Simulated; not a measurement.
# CH₁₁N₂Si₃: geometry relaxation (part 1 of 3)

CH₁₁N₂Si₃, multiplicity 2, computed with UKS PBE0-D4/def2-TZVP.

Figures and captions count atoms from 1; the log counts them from 0 in places.

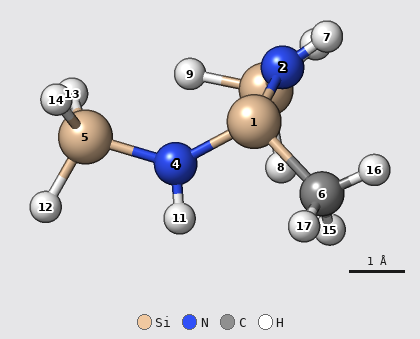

**Figure 1.** The starting structure (ball-and-stick view, seen at a tilt; atoms are numbered from 1 in the order of the input).

Input
```yaml
crystal:
  periodic: [false, false, false]
  atoms:
    - {symbol: Si, position_ang: [-0.249854, -1.122088, -0.141840]}
    - {symbol: N, position_ang: [0.491350, -0.209241, -1.434175]}
    - {symbol: Si, position_ang: [0.099165, 1.457469, -1.762083]}
    - {symbol: N, position_ang: [-0.611872, 0.001370, 1.112994]}
    - {symbol: Si, position_ang: [0.324572, 0.821132, 2.337009]}
    - {symbol: C, position_ang: [-1.860973, -1.918936, -0.677933]}
    - {symbol: H, position_ang: [0.811874, -0.740713, -2.232059]}
    - {symbol: H, position_ang: [-1.367808, 1.706335, -1.724046]}
    - {symbol: H, position_ang: [0.754026, 2.363661, -0.788883]}
    - {symbol: H, position_ang: [0.598316, 1.759045, -3.130490]}
    - {symbol: H, position_ang: [-1.596490, 0.009339, 1.347544]}
    - {symbol: H, position_ang: [-0.710946, 1.353932, 3.270497]}
    - {symbol: H, position_ang: [1.098310, 1.968830, 1.814223]}
    - {symbol: H, position_ang: [1.199622, -0.091647, 3.112577]}
    - {symbol: H, position_ang: [-2.577425, -1.147308, -0.981264]}
    - {symbol: H, position_ang: [-1.700593, -2.584822, -1.528367]}
    - {symbol: H, position_ang: [-2.298284, -2.506812, 0.132232]}
basis:
  gaussian: {orbitals: def2-TZVP}
magnetization: {spin_polarized: true, initial_magnetization: 1}
hamiltonian: {xc: pbe0, dispersion: d4}
relax: {f_tol: 0.005, max_steps: 200}
```

Launched with:
```bash
dft run in.yaml --threads 4 --pin off --events-out ev --progress --plain --max-ram 46080MiB --backend cuda --devices 0, --max-vram 37GiB
```

What the program printed
```
Functional definition: PBE0
  name "PBE0"
  cite "Adamo & Barone, J. Chem. Phys. 110, 6158 (1999) doi:10.1063/1.478522"
  cite "Perdew, Burke & Ernzerhof, Phys. Rev. Lett. 77, 3865 (1996) doi:10.1103/PhysRevLett.77.3865"
  parent pbe
  parameter a = 0.25
  parameter kappa = 0.804
  parameter beta = 0.06672455060314922
  exchange = (1 - a)*pbe_x(kappa = kappa, mu = beta*pi^2/3) + a*exact_x
  correlation = pbe_c(beta = beta)
1778 factors; their error is unknown
mean field evaluation 1: about -27802.4210 eV, gradient 6.4e1 eV
mean field evaluation 2: about -27781.7211 eV, gradient 8.8e1 eV
mean field evaluation 4: about -27818.0007 eV, gradient 5.8e0 eV
mean field evaluation 8: about -27818.1565 eV, gradient 9.9e-2 eV
mean field evaluation 16: about -27818.2562 eV, gradient 2.7e-4 eV
mean field -27818.25621468 eV, -1022.3020599982 hartree, gradient 6.7e-5 eV, S^2 0.751929; 0 other end points of the search recorded, 0 dependent functions left out
the calculation of the forces begins
reference -27818.25625848 eV, -1022.3020616078 hartree; 37, 36 occupied and 233, 234 virtual orbitals, 1778 factors
relax step   1: F+E_penalty+E_count = -27818.68892398 eV  Δ(F+E_penalty+E_count) = +0.000e0 eV  max|allowed force component| = 6.528e-1 eV/Å  Δτ_max = 0.0000 Å  (31 SCF iters, accepted)
these checks for a lower state are left out or cut short: starts, cluster_reference, orbital_swaps, neighbouring_geometries, increment
1778 factors; their error is unknown
mean field -27818.28884407 eV, -1022.3032591062 hartree, gradient 1.7e-5 eV, S^2 0.751936; 0 other end points of the search recorded, 0 dependent functions left out
[... from here on the field's lines of each further geometry are left out, up to the last ...]
relax step   2: F+E_penalty+E_count = -27818.72242766 eV  Δ(F+E_penalty+E_count) = -3.350e-2 eV  max|allowed force component| = 2.831e-1 eV/Å  Δτ_max = 0.0720 Å  (33 SCF iters, accepted)
relax step   3: F+E_penalty+E_count = -27818.73759851 eV  Δ(F+E_penalty+E_count) = -1.517e-2 eV  max|allowed force component| = 2.398e-1 eV/Å  Δτ_max = 0.0742 Å  (33 SCF iters, accepted)
relax step   4: F+E_penalty+E_count = -27818.74827809 eV  Δ(F+E_penalty+E_count) = -1.068e-2 eV  max|allowed force component| = 1.893e-1 eV/Å  Δτ_max = 0.1377 Å  (33 SCF iters, accepted)
relax step   5: F+E_penalty+E_count = -27818.75605396 eV  Δ(F+E_penalty+E_count) = -7.776e-3 eV  max|allowed force component| = 1.009e-1 eV/Å  Δτ_max = 0.1506 Å  (33 SCF iters, accepted)
relax step   6: F+E_penalty+E_count = -27818.76041247 eV  Δ(F+E_penalty+E_count) = -4.359e-3 eV  max|allowed force component| = 7.958e-2 eV/Å  Δτ_max = 0.1238 Å  (32 SCF iters, accepted)
relax step   7: F+E_penalty+E_count = -27818.76226788 eV  Δ(F+E_penalty+E_count) = -1.855e-3 eV  max|allowed force component| = 1.744e-1 eV/Å  Δτ_max = 0.0906 Å  (34 SCF iters, accepted)
relax step   8: F+E_penalty+E_count = -27818.76432755 eV  Δ(F+E_penalty+E_count) = -2.060e-3 eV  max|allowed force component| = 8.229e-2 eV/Å  Δτ_max = 0.0258 Å  (34 SCF iters, accepted)
relax step   9: F+E_penalty+E_count = -27818.76816384 eV  Δ(F+E_penalty+E_count) = -3.836e-3 eV  max|allowed force component| = 7.463e-2 eV/Å  Δτ_max = 0.1262 Å  (34 SCF iters, accepted)
relax step  10: F+E_penalty+E_count = -27818.77007764 eV  Δ(F+E_penalty+E_count) = -1.914e-3 eV  max|allowed force component| = 9.690e-2 eV/Å  Δτ_max = 0.0774 Å  (33 SCF iters, accepted)
relax step  11: F+E_penalty+E_count = -27818.77230783 eV  Δ(F+E_penalty+E_count) = -2.230e-3 eV  max|allowed force component| = 8.701e-2 eV/Å  Δτ_max = 0.0651 Å  (34 SCF iters, accepted)
relax step  12: F+E_penalty+E_count = -27818.77494474 eV  Δ(F+E_penalty+E_count) = -2.637e-3 eV  max|allowed force component| = 6.923e-2 eV/Å  Δτ_max = 0.0841 Å  (32 SCF iters, accepted)
relax step  13: F+E_penalty+E_count = -27818.77707044 eV  Δ(F+E_penalty+E_count) = -2.126e-3 eV  max|allowed force component| = 1.100e-1 eV/Å  Δτ_max = 0.1232 Å  (32 SCF iters, accepted)
relax step  14: F+E_penalty+E_count = -27818.77906503 eV  Δ(F+E_penalty+E_count) = -1.995e-3 eV  max|allowed force component| = 1.077e-1 eV/Å  Δτ_max = 0.0601 Å  (33 SCF iters, accepted)
relax step  15: F+E_penalty+E_count = -27818.78254872 eV  Δ(F+E_penalty+E_count) = -3.484e-3 eV  max|allowed force component| = 1.102e-1 eV/Å  Δτ_max = 0.1161 Å  (33 SCF iters, accepted)
relax step  16: F+E_penalty+E_count = -27818.78570293 eV  Δ(F+E_penalty+E_count) = -3.154e-3 eV  max|allowed force component| = 1.607e-1 eV/Å  Δτ_max = 0.1254 Å  (33 SCF iters, accepted)
relax step  17: F+E_penalty+E_count = -27818.78922931 eV  Δ(F+E_penalty+E_count) = -3.526e-3 eV  max|allowed force component| = 1.463e-1 eV/Å  Δτ_max = 0.0924 Å  (32 SCF iters, accepted)
relax step  18: F+E_penalty+E_count = -27818.79369893 eV  Δ(F+E_penalty+E_count) = -4.470e-3 eV  max|allowed force component| = 1.763e-1 eV/Å  Δτ_max = 0.1488 Å  (33 SCF iters, accepted)
relax step  19: F+E_penalty+E_count = -27818.79720059 eV  Δ(F+E_penalty+E_count) = -3.502e-3 eV  max|allowed force component| = 1.328e-1 eV/Å  Δτ_max = 0.0791 Å  (34 SCF iters, accepted)
relax step  20: F+E_penalty+E_count = -27818.80131732 eV  Δ(F+E_penalty+E_count) = -4.117e-3 eV  max|allowed force component| = 6.380e-2 eV/Å  Δτ_max = 0.1149 Å  (33 SCF iters, accepted)
relax step  21: F+E_penalty+E_count = -27818.80273462 eV  Δ(F+E_penalty+E_count) = -1.417e-3 eV  max|allowed force component| = 6.513e-2 eV/Å  Δτ_max = 0.0720 Å  (33 SCF iters, accepted)
relax step  22: F+E_penalty+E_count = -27818.80345064 eV  Δ(F+E_penalty+E_count) = -7.160e-4 eV  max|allowed force component| = 4.178e-2 eV/Å  Δτ_max = 0.0319 Å  (33 SCF iters, accepted)
relax step  23: F+E_penalty+E_count = -27818.80397333 eV  Δ(F+E_penalty+E_count) = -5.227e-4 eV  max|allowed force component| = 1.313e-2 eV/Å  Δτ_max = 0.0302 Å  (34 SCF iters, accepted)
relax step  24: F+E_penalty+E_count = -27818.80450774 eV  Δ(F+E_penalty+E_count) = -5.344e-4 eV  max|allowed force component| = 1.366e-2 eV/Å  Δτ_max = 0.0552 Å  (33 SCF iters, accepted)
relax step  25: F+E_penalty+E_count = -27818.80476060 eV  Δ(F+E_penalty+E_count) = -2.529e-4 eV  max|allowed force component| = 2.318e-2 eV/Å  Δτ_max = 0.0449 Å  (33 SCF iters, accepted)
relax step  26: F+E_penalty+E_count = -27818.80484012 eV  Δ(F+E_penalty+E_count) = -7.952e-5 eV  max|allowed force component| = 1.890e-2 eV/Å  Δτ_max = 0.0125 Å  (35 SCF iters, accepted)
relax step  27: F+E_penalty+E_count = -27818.80487116 eV  Δ(F+E_penalty+E_count) = -3.104e-5 eV  max|allowed force component| = 6.491e-3 eV/Å  Δτ_max = 0.0086 Å  (27 SCF iters, accepted)
the calculation of the forces begins
reference -27818.36168020 eV, -1022.3059357847 hartree; 37, 36 occupied and 233, 234 virtual orbitals, 1778 factors
relax step  28: F+E_penalty+E_count = -27818.80487880 eV  Δ(F+E_penalty+E_count) = -7.641e-6 eV  max|allowed force component| = 2.406e-3 eV/Å  Δτ_max = 0.0024 Å  (26 SCF iters, accepted)
1778 factors; their error is unknown
mean field evaluation 224: about -27818.3616 eV, gradient 1.0e-4 eV
```

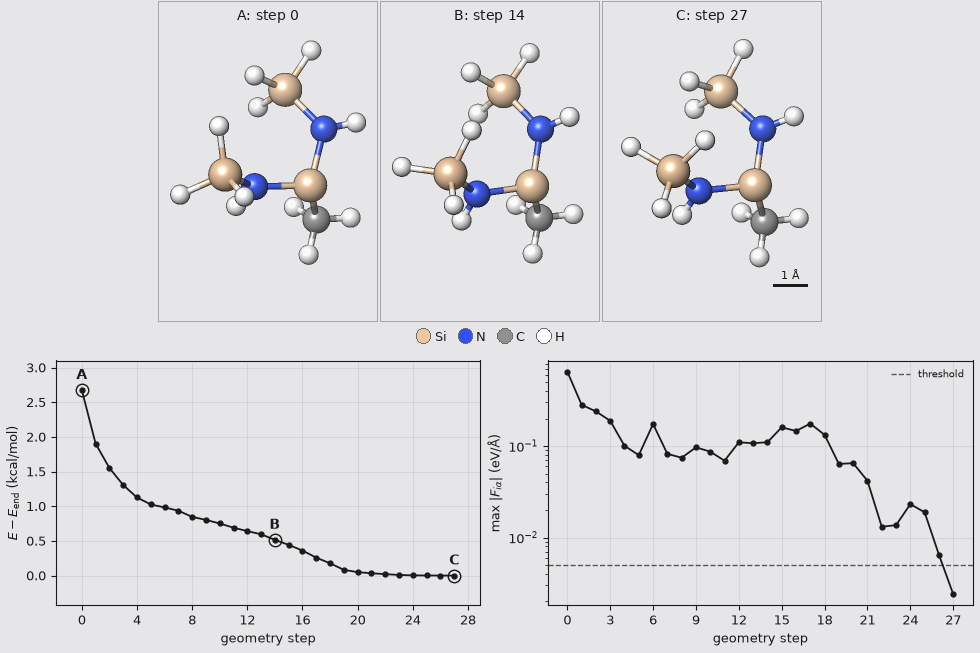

**Figure 2.** Frames of the relaxation (ball-and-stick view, seen at a tilt) above the curves, on which the letters mark them (the first geometry is step 0 here and step 1 in the log).

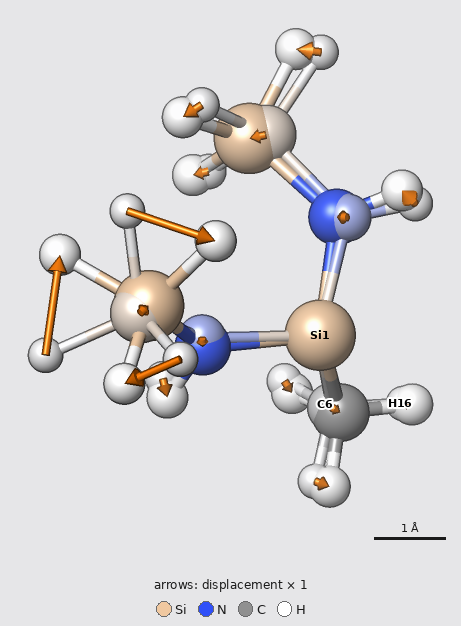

**Figure 3.** Start (faint) and end (solid) with the displacements as orange arrows, at true length (ball-and-stick view, seen at a tilt). The two geometries are laid on each other by the best rigid fit. Over 27 geometry steps the energy falls by 2.67 kcal/mol. Largest force component: 0.65 eV/Å at the start, 0.0024 eV/Å at the end. The largest move after the best rigid fit is that of H12, 1.45 Å. By element the largest moves are H 1.45 Å, Si 0.25 Å, N 0.19 Å, C 0.14 Å. Distances before and after: N4–Si5 1.746 → 1.732 Å, N2–Si3 1.743 → 1.730 Å, Si1–N4 1.723 → 1.734 Å, Si3–H9 1.482 → 1.489 Å. Among the angles that change: N4–Si5–H12 103.5° → 111.4°, Si1–N4–Si5 134.8° → 127.1°, N4–Si5–H13 113.4° → 107.3°. (Atoms are counted from 1 in the order of the input.)

```
mean field -27818.36163623 eV, -1022.3059341686 hartree, gradient 2.4e-5 eV, S^2 0.752023; 1 other end points of the search recorded, 0 dependent functions left out
the calculation of the forces begins
reference -27818.36168020 eV, -1022.3059357847 hartree; 37, 36 occupied and 233, 234 virtual orbitals, 1778 factors
Total energy: -27818.80492277 eV, -1022.3222246487 hartree
Atom 0 at    -0.274310    -1.129413    -0.196857 Å, force    -0.002142     0.001240     0.000171 eV/Å
Atom 1 at     0.335525    -0.079246    -1.427083 Å, force     0.000461     0.001004     0.000082 eV/Å
Atom 2 at    -0.026075     1.605745    -1.579058 Å, force    -0.000186    -0.001310     0.001698 eV/Å
Atom 3 at    -0.714044    -0.103334     1.129957 Å, force    -0.000224     0.000567     0.000713 eV/Å
Atom 4 at     0.353896     0.793547     2.156317 Å, force     0.002406     0.001151     0.000956 eV/Å
Atom 5 at    -1.824308    -2.052637    -0.710131 Å, force     0.001879    -0.000060     0.000053 eV/Å
Atom 6 at     0.987935    -0.463552    -2.092957 Å, force     0.001108    -0.000496    -0.001498 eV/Å
Atom 7 at    -1.493958     1.841999    -1.549593 Å, force    -0.000427    -0.000161    -0.000449 eV/Å
Atom 8 at     0.581041     2.433990    -0.501443 Å, force     0.000293     0.000108     0.000160 eV/Å
Atom 9 at     0.519819     2.067144    -2.883895 Å, force    -0.000291    -0.000026    -0.000239 eV/Å
Atom 10 at    -1.651207    -0.242331     1.484092 Å, force    -0.000343     0.000060     0.000116 eV/Å
Atom 11 at    -0.092741     2.204329     2.305142 Å, force    -0.000607    -0.000125    -0.000752 eV/Å
Atom 12 at     1.699866     0.754811     1.534350 Å, force    -0.000376    -0.000603    -0.000800 eV/Å
Atom 13 at     0.427161     0.202574     3.521993 Å, force    -0.001009    -0.001038    -0.000241 eV/Å
Atom 14 at    -2.616538    -1.338692    -0.961340 Å, force     0.000029     0.000328    -0.000090 eV/Å
Atom 15 at    -1.630195    -2.666585    -1.591710 Å, force    -0.000392    -0.000361     0.000036 eV/Å
Atom 16 at    -2.178877    -2.708804     0.088151 Å, force    -0.000179    -0.000276     0.000085 eV/Å
Dipole moment:    -0.180012    -0.191503    -0.077872 e Å
```

Trajectory as extended XYZ (Å, eV, eV/Å), 28 frames, from step=1 to step=28
```
17
Properties=species:S:1:pos:R:3:forces:R:3 step=1 energy=-27818.68892
Si   -0.2499   -1.1221   -0.1418    0.3552   0.0534  -0.4581
N     0.4914   -0.2092   -1.4342   -0.3578   0.0221   0.1723
Si    0.0992    1.4575   -1.7621    0.1457  -0.3244   0.0391
N    -0.6119    0.0014    1.1130    0.0779   0.1953   0.2479
Si    0.3246    0.8211    2.3370   -0.6528  -0.0640   0.0207
C    -1.8610   -1.9189   -0.6779   -0.0293  -0.0175   0.0660
H     0.8119   -0.7407   -2.2321    0.0885   0.0236   0.0793
H    -1.3678    1.7063   -1.7240   -0.0206   0.0454   0.0084
H     0.7540    2.3637   -0.7889   -0.0139   0.0583   0.0082
H     0.5983    1.7590   -3.1305   -0.0064   0.0341  -0.0027
H    -1.5965    0.0093    1.3475   -0.0020   0.0267   0.0130
H    -0.7109    1.3539    3.2705    0.1203   0.0267   0.0093
H     1.0983    1.9688    1.8142    0.1537  -0.0461  -0.0923
H     1.1996   -0.0916    3.1126    0.1432  -0.0354  -0.1079
H    -2.5774   -1.1473   -0.9813    0.0029   0.0064  -0.0053
H    -1.7006   -2.5848   -1.5284    0.0130   0.0086   0.0050
H    -2.2983   -2.5068    0.1322   -0.0175  -0.0131  -0.0029
17
Properties=species:S:1:pos:R:3:forces:R:3 step=2 energy=-27818.72243
Si   -0.2498   -1.1259   -0.1440    0.1816   0.0828  -0.2670
N     0.4803   -0.2035   -1.4263   -0.2079  -0.0578  -0.0028
Si    0.1064    1.4632   -1.7542    0.0558  -0.1461   0.0470
N    -0.6372   -0.0012    1.1063   -0.0683   0.1982   0.2831
Si    0.2865    0.8225    2.3298   -0.0230  -0.1068  -0.1490
C    -1.8636   -1.9295   -0.6645   -0.0038  -0.0399   0.0140
H     0.8679   -0.7272   -2.2015    0.0294   0.0847   0.1427
H    -1.3585    1.7319   -1.7180   -0.0034  -0.0081   0.0013
H     0.7526    2.3782   -0.7814    0.0135   0.0189  -0.0009
H     0.6062    1.7738   -3.1207    0.0112  -0.0047   0.0023
H    -1.6236    0.0034    1.3332   -0.0195  -0.0133  -0.0301
H    -0.7076    1.3805    3.2896    0.0855  -0.0103  -0.0265
H     1.1143    1.9207    1.7692   -0.0314   0.0216  -0.0149
H     1.2148   -0.0965    3.0424   -0.0336  -0.0195   0.0135
H    -2.5823   -1.1585   -0.9651    0.0115   0.0045  -0.0043
H    -1.7056   -2.5943   -1.5159   -0.0059  -0.0040  -0.0061
H    -2.2978   -2.5182    0.1471    0.0083  -0.0004  -0.0022
17
Properties=species:S:1:pos:R:3:forces:R:3 step=3 energy=-27818.73760
Si   -0.2654   -1.1214   -0.1483    0.0757   0.0187  -0.0338
N     0.4584   -0.1942   -1.4183    0.0173  -0.1643  -0.2217
Si    0.1106    1.4723   -1.7449   -0.0073   0.0116   0.0131
N    -0.6616    0.0017    1.1071   -0.1638   0.0766   0.1120
Si    0.2818    0.8205    2.3094    0.1749  -0.0550  -0.0919
C    -1.8719   -1.9453   -0.6612    0.0083  -0.0102  -0.0018
H     0.9259   -0.7067   -2.1600   -0.0784   0.1606   0.2398
H    -1.3531    1.7515   -1.7164    0.0152  -0.0172   0.0036
H     0.7571    2.3892   -0.7724    0.0121   0.0039  -0.0082
H     0.6211    1.7809   -3.1081    0.0133  -0.0130   0.0035
H    -1.6468    0.0035    1.3403   -0.0013  -0.0201  -0.0316
H    -0.6756    1.3965    3.2907    0.0254  -0.0025  -0.0056
H     1.1126    1.9079    1.7248   -0.0531  -0.0116   0.0195
H     1.2159   -0.1102    3.0040   -0.0497   0.0169   0.0107
H    -2.5969   -1.1804   -0.9620   -0.0010  -0.0040  -0.0031
H    -1.7107   -2.6102   -1.5120   -0.0009   0.0003  -0.0034
H    -2.2984   -2.5360    0.1531    0.0133   0.0091  -0.0009
```

Run time: the PBE0-D4/def2-TZVP relaxation behind this (17 atoms in its input) took 45 s of wall time on one NVIDIA H100 GPU, with 4 threads of AMD EPYC 7R13. The host and GPU were shared with other jobs. The program was a development build.
